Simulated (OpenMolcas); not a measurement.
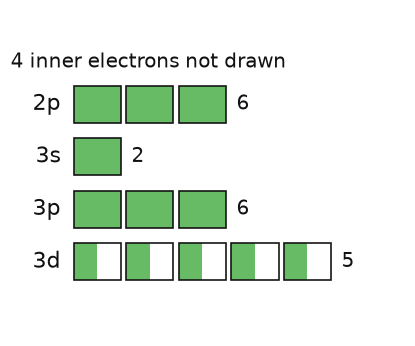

The outer shells of the leading configuration of the lowest level: a box for each of the 2l + 1 orbitals, shaded by the share of the shell that is filled, with the electron count at the right.

**Run report: Co⁴⁺, multiconfigurational calculation (part 1 of 2)**

System: Co⁴⁺, among 6 point charges of −2.2 e at 2.1 Å, octahedron (Oh), whose field is part of the energies.
Method: state-averaged CASSCF, active space 5 electrons in the shell 3d, basis ANO-RCC-VTZP, DKH2 scalar Hamiltonian, spin-orbit coupling by RASSI with atomic mean-field integrals (OpenMolcas).

**Output (extracts)**
```
--- SEWARD ---
Basis set label: CO.ANO-RCC...6S5P3D2F1G.

      Electronic valence basis set:
      ------------------
      Associated Effective Charge  27.000000 au
      Associated Actual Charge     27.000000 au
      Nuclear Model: Point charge

      Shell  nPrim  nBasis  Cartesian Spherical Contaminant
         s      21       6        X
         p      15       5        X
         d      10       3                 X
         f       6       2                 X
         g       4       1                 X
                  Relativistic Douglas-Kroll-Hess integrals:
                    - DKH order of Hamiltonian: 2
                    - DKH order of Properties : 0
                  Atomic mean-field integrals
--- RASSCF ---
Wave function specifications:
      -----------------------------

      Number of closed shell electrons          18
      Number of electrons in active shells       5
      Max number of holes in RAS1 space          0
      Max nr of electrons in RAS3 space          0
      Number of inactive orbitals                9
      Number of active orbitals                  5
      Number of secondary orbitals              45
      Spin quantum number                      2.5
      State symmetry                             1
Orbital specifications:
      -----------------------

      Symmetry species                           1   2
                                                ag  au
      Frozen orbitals                            0   0
      Inactive orbitals                          3   6
      Active orbitals                            5   0
      RAS1 orbitals                              0   0
      RAS2 orbitals                              5   0
      RAS3 orbitals                              0   0
      Secondary orbitals                        22  23
      Deleted orbitals                           0   0
      Number of basis functions                 30  29
      Number of CSFs                             1
      Number of root(s) required                 1
      Iter CI   SX   CI       RASSCF       Energy    max ROT     max BLB   max BLB  Level Ln srch  Step   QN
          iter iter root      energy       change     param      element    value   shift minimum  type update
 Nr of preliminary CI iterations:   1
      Total energies have been shifted. Add                -1000.00 au
        1   1    9    1  -400.57359093    0.00E+00  -2.20E-01*   5  11 2 -7.19E-01*  0.00   0.00    SX    NO
        2   1    9    1  -401.30724739   -7.34E-01* -2.43E-02    4  10 2  3.41E-01*  0.27   0.00    SX    NO
        3   1    9    1  -401.34246754   -3.52E-02* -1.97E-02    6  12 2 -5.31E-02*  0.14   0.00    SX    NO
        4   1    8    1  -401.34598524   -3.52E-03*  7.68E-03    4  10 2  3.82E-02*  0.20   0.00    SX    NO
        5   1    8    1  -401.34668700   -7.02E-04* -2.50E-03    5  11 2 -1.48E-02*  0.17   0.70    QN   YES
        6   1    6    1  -401.34685169   -1.65E-04*  3.89E-05    3  12 2  1.10E-04*  0.18   1.01    QN   YES
        7   1    5    1  -401.34685173   -3.14E-08* -7.73E-06    4  10 2  2.89E-05   0.18   1.10    QN   YES
        8   1    4    1  -401.34685173   -7.56E-10  -1.84E-06    4  12 1 -2.04E-06   0.18   0.92    QN   YES
      Convergence after  8 iterations
        9   1    4    1  -401.34685173   -1.61E-11  -1.84E-06    6  12 2 -3.28E-07   0.18   0.92    QN   YES
      Natural orbitals and occupation numbers for root  1
      sym 1:   1.000000   1.000000   1.000000   1.000000   1.000000
::    RASSCF root number  1 Total energy:  -1401.34685173
--- RASSCF ---
Wave function specifications:
      -----------------------------

      Number of closed shell electrons          18
      Number of electrons in active shells       5
      Max number of holes in RAS1 space          0
      Max nr of electrons in RAS3 space          0
      Number of inactive orbitals                9
      Number of active orbitals                  5
      Number of secondary orbitals              45
      Spin quantum number                      1.5
      State symmetry                             1
Orbital specifications:
      -----------------------

      Symmetry species                           1   2
                                                ag  au
      Frozen orbitals                            0   0
      Inactive orbitals                          3   6
      Active orbitals                            5   0
      RAS1 orbitals                              0   0
      RAS2 orbitals                              5   0
      RAS3 orbitals                              0   0
      Secondary orbitals                        22  23
      Deleted orbitals                           0   0
      Number of basis functions                 30  29
      Number of CSFs                            24
      Number of root(s) required                24
      Iter CI   SX   CI       RASSCF       Energy    max ROT     max BLB   max BLB  Level Ln srch  Step   QN
          iter iter root      energy       change     param      element    value   shift minimum  type update
 Nr of preliminary CI iterations:   1
      Total energies have been shifted. Add                -1000.00 au
        1   1    6    0  -401.10022956    0.00E+00   1.23E-02    6  14 1 -2.59E-02*  0.18   0.00    SX    NO
        2   1    8    0  -401.10156235   -1.33E-03* -3.05E-03    6  10 2 -2.05E-02*  0.15   0.00    SX    NO
        3   1    7    0  -401.10170606   -1.44E-04* -1.79E-03    6  10 2  6.13E-03*  0.16   0.00    SX    NO
        4   1    7    0  -401.10173351   -2.74E-05*  7.51E-04    6  10 2 -3.31E-03*  0.16   0.00    SX    NO
        5   1    7    0  -401.10173912   -5.61E-06* -2.43E-04    6  10 2  1.43E-03*  0.16   0.69    QN   YES
        6   1    4    0  -401.10174061   -1.49E-06*  1.70E-06    6  10 2 -6.44E-06   0.16   1.00    QN   YES
        7   1    3    0  -401.10174061   -6.59E-11   2.21E-07    6  10 2 -1.48E-06   0.16   1.19    QN   YES
      Convergence after  7 iterations
        8   1    3    0  -401.10174061   -5.46E-12   2.21E-07    6  10 2 -6.96E-08   0.16   1.19    QN   YES
      Natural orbitals and occupation numbers for root  1
      sym 1:   1.138982   1.003096   0.695391   1.300079   0.862452
      Natural orbitals and occupation numbers for root  2
      sym 1:   1.263027   1.001363   0.733089   1.177833   0.824689
      Natural orbitals and occupation numbers for root  3
      sym 1:   1.112371   1.318478   0.888409   1.011096   0.669646
::    RASSCF root number  1 Total energy:  -1401.15497606
::    RASSCF root number  2 Total energy:  -1401.15497606
::    RASSCF root number  3 Total energy:  -1401.15497606
::    RASSCF root number  4 Total energy:  -1401.15383701
::    RASSCF root number  5 Total energy:  -1401.15383701
::    RASSCF root number  6 Total energy:  -1401.15383701
::    RASSCF root number  7 Total energy:  -1401.15324021
::    RASSCF root number  8 Total energy:  -1401.15324021
::    RASSCF root number  9 Total energy:  -1401.15287555
::    RASSCF root number 10 Total energy:  -1401.12139991
::    RASSCF root number 11 Total energy:  -1401.12139991
::    RASSCF root number 12 Total energy:  -1401.12139991
::    RASSCF root number 13 Total energy:  -1401.10723199
::    RASSCF root number 14 Total energy:  -1401.10723199
::    RASSCF root number 15 Total energy:  -1401.10723199
::    RASSCF root number 16 Total energy:  -1401.10602161
::    RASSCF root number 17 Total energy:  -1401.10602161
::    RASSCF root number 18 Total energy:  -1401.02366214
::    RASSCF root number 19 Total energy:  -1401.02366214
::    RASSCF root number 20 Total energy:  -1401.02366214
::    RASSCF root number 21 Total energy:  -1401.02191757
::    RASSCF root number 22 Total energy:  -1401.02191757
::    RASSCF root number 23 Total energy:  -1401.02191757
::    RASSCF root number 24 Total energy:  -1401.02130134
--- RASSCF ---
Wave function specifications:
      -----------------------------

      Number of closed shell electrons          18
      Number of electrons in active shells       5
      Max number of holes in RAS1 space          0
      Max nr of electrons in RAS3 space          0
      Number of inactive orbitals                9
      Number of active orbitals                  5
      Number of secondary orbitals              45
      Spin quantum number                      0.5
      State symmetry                             1
Orbital specifications:
      -----------------------

      Symmetry species                           1   2
                                                ag  au
      Frozen orbitals                            0   0
      Inactive orbitals                          3   6
      Active orbitals                            5   0
      RAS1 orbitals                              0   0
      RAS2 orbitals                              5   0
      RAS3 orbitals                              0   0
      Secondary orbitals                        22  23
      Deleted orbitals                           0   0
      Number of basis functions                 30  29
      Number of CSFs                            75
      Number of root(s) required                75
      Iter CI   SX   CI       RASSCF       Energy    max ROT     max BLB   max BLB  Level Ln srch  Step   QN
          iter iter root      energy       change     param      element    value   shift minimum  type update
 Nr of preliminary CI iterations:   1
      Total energies have been shifted. Add                -1000.00 au
        1   1    6    0  -400.95558297    0.00E+00  -7.44E-03    8  16 1 -1.56E-02*  0.16   0.00    SX    NO
        2   1    8    0  -400.95606220   -4.79E-04* -1.93E-03    4  11 2 -1.25E-02*  0.14   0.00    SX    NO
        3   1    7    0  -400.95611650   -5.43E-05* -1.12E-03    4  11 2  3.90E-03*  0.15   0.00    SX    NO
        4   1    7    0  -400.95612728   -1.08E-05*  4.86E-04    4  11 2 -2.11E-03*  0.15   0.00    SX    NO
        5   1    6    0  -400.95612957   -2.30E-06*  1.58E-04    4  11 2  9.37E-04*  0.15   0.68    QN   YES
        6   1    4    0  -400.95613021   -6.37E-07*  8.92E-07    4  11 2 -4.12E-06   0.15   1.00    QN   YES
        7   1    3    0  -400.95613021   -2.25E-11   1.26E-07    4  11 2 -8.50E-07   0.15   1.15    QN   YES
      Convergence after  7 iterations
        8   1    3    0  -400.95613021    9.09E-13   1.26E-07    5  12 2 -3.70E-08   0.15   1.15    QN   YES
      Natural orbitals and occupation numbers for root  1
      sym 1:   1.242393   1.252512   0.752773   1.023083   0.729239
      Natural orbitals and occupation numbers for root  2
      sym 1:   1.044789   1.229159   0.725141   1.233624   0.767287
      Natural orbitals and occupation numbers for root  3
      sym 1:   1.236747   1.028862   0.755996   1.249860   0.728536
::    RASSCF root number  1 Total energy:  -1401.07307389
::    RASSCF root number  2 Total energy:  -1401.07307389
::    RASSCF root number  3 Total energy:  -1401.07307389
::    RASSCF root number  4 Total energy:  -1401.07257097
::    RASSCF root number  5 Total energy:  -1401.07199186
::    RASSCF root number  6 Total energy:  -1401.07199186
::    RASSCF root number  7 Total energy:  -1401.07199186
::    RASSCF root number  8 Total energy:  -1401.07196249
::    RASSCF root number  9 Total energy:  -1401.07196249
::    RASSCF root number 10 Total energy:  -1401.07196249
::    RASSCF root number 11 Total energy:  -1401.07168561
::    RASSCF root number 12 Total energy:  -1401.07168561
::    RASSCF root number 13 Total energy:  -1401.07087606
::    RASSCF root number 14 Total energy:  -1401.03925684
::    RASSCF root number 15 Total energy:  -1401.03925684
::    RASSCF root number 16 Total energy:  -1401.03925684
::    RASSCF root number 17 Total energy:  -1401.03485148
::    RASSCF root number 18 Total energy:  -1401.03485148
::    RASSCF root number 19 Total energy:  -1401.02816136
::    RASSCF root number 20 Total energy:  -1401.02816136
::    RASSCF root number 21 Total energy:  -1401.02816136
::    RASSCF root number 22 Total energy:  -1401.02740527
::    RASSCF root number 23 Total energy:  -1401.02436517
::    RASSCF root number 24 Total energy:  -1401.02436517
::    RASSCF root number 25 Total energy:  -1401.02436517
::    RASSCF root number 26 Total energy:  -1401.00907392
::    RASSCF root number 27 Total energy:  -1401.00907392
::    RASSCF root number 28 Total energy:  -1401.00907392
::    RASSCF root number 29 Total energy:  -1401.00823319
::    RASSCF root number 30 Total energy:  -1401.00823319
```

(Continued in part 2.) Outcome of the run: converged.

Run time: the OpenMolcas run behind this took 25 s of wall time on one thread (processor not recorded). Launch command: `OMP_NUM_THREADS=1 MOLCAS_MEM=1689 MOLCAS_PROJECT=a pymolcas a.inp > a.log`.
